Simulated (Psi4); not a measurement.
# NClO (nitrosyl chloride): wB97M-V/cc-pVTZ

Aim: the vertical ionisation energy of NClO (nitrosyl chloride) at wB97M-V/cc-pVTZ, from 2 runs. 

The results are computed with Psi4 1.11.

1 further run of the same task is left out (it didn't finish).

**Measured values to compare with.**

NIST CCCBDB quotes, for the gas: dipole moment 1.9 D.

The runs below are set against these values where they give the same quantity.

### Step 1. The structure to begin with

The species is NClO (3 atoms), meant as a singlet with charge 0. SMILES: `O=NCl`. Geometry: relaxed at PBE0-D4/def2-TZVP.

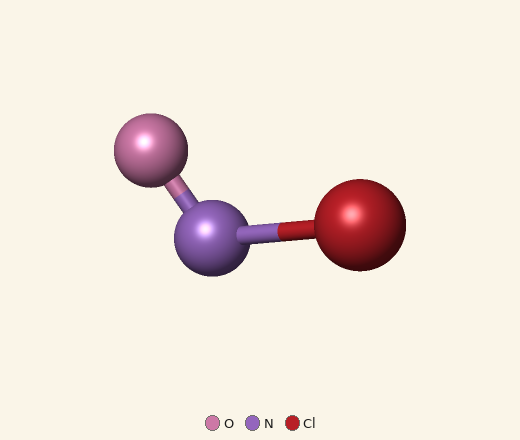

The structure, seen from a chosen angle (oxygen pink, nitrogen purple, chlorine red).

### Step 2. The energy at wB97M-V/cc-pVTZ

Contents of job.json:

```json
{
 "schema_name": "qcschema_input",
 "schema_version": 1,
 "molecule": {
  "schema_name": "qcschema_molecule",
  "schema_version": 2,
  "symbols": ["O", "N", "Cl"],
  "geometry": [1.8898773, -0.63935104, 0.97109246, 0.09836024, -1.1329853, -0.06772778, -1.98823755, 1.77237413, -0.90336468],
  "molecular_charge": 0,
  "molecular_multiplicity": 1,
  "fix_symmetry": "c1"
 },
 "driver": "energy",
 "model": {
  "method": "wb97m-v",
  "basis": "cc-pVTZ"
 },
 "keywords": {
  "puream": true,
  "e_convergence": 1e-09,
  "d_convergence": 1e-08,
  "scf_type": "pk",
  "dft_radial_points": 99,
  "dft_spherical_points": 590
 }
}
```

Command:

```console
psi4 --qcschema job.json -n 1 --memory 2200MB
```

stdout:

```text
[...]
  Running in c1 symmetry.
[...]
  Nuclear repulsion =   86.249462504847045
[...]
  Multiplicity = 1
[...]
  Nalpha       = 16
  Nbeta        = 16
[...]
    Number of basis functions: 94
[...]
   @RKS iter   1:  -590.04361890727068   -4.62805e-01   3.99104e-03 DIIS/ADIIS
[...]
   @RKS iter  13:  -590.10264011684421   -1.36424e-12   4.04280e-09 DIIS
[...]
    Orbital Energies [Eh]
    ---------------------
    Doubly Occupied:
       1A   -101.880110     2A    -19.508952     3A    -14.744002
       4A     -9.637754     5A     -7.341647     6A     -7.335424
       7A     -7.334174     8A     -1.445847     9A     -0.954490
      10A     -0.824847    11A     -0.683147    12A     -0.677955
      13A     -0.657337    14A     -0.417377    15A     -0.413125
      16A     -0.391723
[...]
  @RKS Final Energy:  -590.10264011684421
   => Energetics <=
    Nuclear Repulsion Energy =             86.2494625048470454
    One-Electron Energy =                -983.5496571871334481
    Two-Electron Energy =                 340.0554604939930528
    DFT Exchange-Correlation Energy =     -32.9909190963921048
    Empirical Dispersion Energy =           0.0000000000000000
    VV10 Nonlocal Energy =                  0.1330131678410990
    Total Energy =                       -590.1026401168442135
[...]
 Multipole Moments:
 ------------------------------------------------------------------------------------
     Multipole            Electronic (a.u.)      Nuclear  (a.u.)        Total (a.u.)
 ------------------------------------------------------------------------------------
 L = 1.  Multiply by 2.5417464519 to convert [e a0] to [Debye]
 Dipole X            :         -0.1752500            0.7519124            0.5766624
 Dipole Y            :          0.1028530           -0.5940577           -0.4912048
 Dipole Z            :          0.0000000           -0.0000000            0.0000000
 Magnitude           :                                                    0.7575102
[...]
```

The result, in JSON:

```text
{
 "driver": "energy",
 "model": {
  "method": "wb97m-v",
  "basis": "cc-pVTZ"
 },
 "success": true,
 "return_result": -590.1026401168442,
 "properties": {
  "calcinfo_nbasis": 94,
  "calcinfo_nmo": 94,
  "calcinfo_nalpha": 16,
  "calcinfo_nbeta": 16,
  "calcinfo_natom": 3,
  "nuclear_repulsion_energy": 86.24946250484705,
  "return_energy": -590.1026401168442,
  "scf_one_electron_energy": -983.5496571871334,
  "scf_two_electron_energy": 340.05546049399305,
  "scf_vv10_energy": 0.13301316784109904,
  "scf_xc_energy": -32.990919096392105,
  "scf_dipole_moment": [0.5766624490961436, -0.4912047553734429, 1.078178018549417e-15],
  "scf_total_energy": -590.1026401168442,
  "scf_iterations": 13
 }
}
```

Wall time 90 s (1 thread of Intel Xeon at 2.50GHz (Skylake/Cascade Lake), shared host); peak memory 1.1 GiB.

### Step 3. The doublet cation

Contents of clno.xyz:

```xyz
3
ClNO
O      1.000080    -0.338330     0.513880
N      0.052050    -0.599550    -0.035840
Cl    -1.052130     0.937900    -0.478040
```

Contents of calc.py:

```python
import psi4

psi4.set_memory(2200000000)
psi4.set_num_threads(1)
psi4.core.set_output_file('clno.out', False)

with open('clno.xyz') as f:
    atoms = ''.join(f.readlines()[2:])
molecule = psi4.geometry('1 2\n' + atoms + 'symmetry c1')

options = {'basis': 'cc-pVTZ', 'reference': 'uks', 'puream': True, 'e_convergence': 1e-09, 'd_convergence': 1e-08, 'scf_type': 'pk', 'dft_radial_points': 99, 'dft_spherical_points': 590, 'maxiter': 100}
psi4.set_options(options)

e_tot, wfn = psi4.energy("wb97m-v", return_wfn=True)
print(f'total energy {e_tot:.8f} hartree = {e_tot * 27.211386:.5f} eV')
```

Command:

```console
python calc.py
```

clno.out:

```text
[...]
  Running in c1 symmetry.
[...]
  Nuclear repulsion =   86.249462462367376
[...]
  Multiplicity = 2
[...]
  Nalpha       = 16
  Nbeta        = 15
[...]
    Number of basis functions: 94
[...]
   @UKS iter   1:  -589.57700211535894    3.81154e-03   4.79052e-03 DIIS/ADIIS
[...]
   @UKS iter  21:  -589.69120221682363   -3.75167e-12   6.19900e-09 DIIS
[...]
   @S^2 Observed:                7.697391278E-01
[...]
    Orbital Energies [Eh]
    ---------------------
    Alpha Occupied:
       1A   -102.234425     2A    -19.864265     3A    -15.081336
       4A     -9.985879     5A     -7.701502     6A     -7.680070
       7A     -7.679261     8A     -1.772523     9A     -1.283256
      10A     -1.144887    11A     -1.012095    12A     -0.990486
      13A     -0.980943    14A     -0.731813    15A     -0.724148
      16A     -0.722369
    Alpha Virtual:
      17A     -0.348063    18A     -0.305485    19A      0.036726
      20A      0.146258    21A      0.172972    22A      0.192716
      23A      0.201845    24A      0.222436    25A      0.226331
[...]
  @UKS Final Energy:  -589.69120221682363
   => Energetics <=
    Nuclear Repulsion Energy =             86.2494624623673758
    One-Electron Energy =                -973.1015644228574502
    Two-Electron Energy =                 329.8037250601153119
    DFT Exchange-Correlation Energy =     -32.7730020824957009
    Empirical Dispersion Energy =           0.0000000000000000
    VV10 Nonlocal Energy =                  0.1301767660468507
    Total Energy =                       -589.6912022168236263
[...]
 Multipole Moments:
 ------------------------------------------------------------------------------------
     Multipole            Electronic (a.u.)      Nuclear  (a.u.)        Total (a.u.)
 ------------------------------------------------------------------------------------
 L = 1.  Multiply by 2.5417464519 to convert [e a0] to [Debye]
 Dipole X            :         -0.2631744            0.7519124            0.4887380
 Dipole Y            :          0.1472911           -0.5940577           -0.4467666
 Dipole Z            :         -0.0000000            0.0000000           -0.0000000
 Magnitude           :                                                    0.6621670
[...]
```

Standard output:

```text
total energy -589.69120222 hartree = -16046.31492 eV
```

Wall time 2.6 min (1 thread of Intel Xeon at 2.50GHz (Skylake/Cascade Lake), shared host); peak memory 1.1 GiB.

### Step 4. Outcome

Level: wB97M-V/cc-pVTZ.

| quantity | value |
| --- | --- |
| singlet NClO: total energy | -590.10264 Eh |
| singlet NClO: dipole moment | 1.93 D |
| singlet NClO: HOMO energy | -10.66 eV |
| singlet NClO: LUMO energy | -1.03 eV |
| singlet NClO: HOMO–LUMO gap | 9.63 eV |
| doublet cation: total energy | -589.69120 Eh |
| doublet cation: HOMO energy (highest over α and β) | -19.24 eV |
| doublet cation: LUMO energy (lowest over α and β) | -11.72 eV |
| doublet cation: ⟨S²⟩ | 0.770 |
| vertical ionisation energy (to the doublet cation) | 11.196 eV |

What this shows: The vertical ionisation energy comes to 11.20 eV (258 kcal/mol). The negative HOMO energy of the first species, 10.66 eV, lies 0.54 eV below that difference. At wB97M-V/cc-pVTZ: Experiment gives 1.90 D for the dipole moment (NIST CCCBDB), so the computed value is 0.03 D (1.3 %) too high.
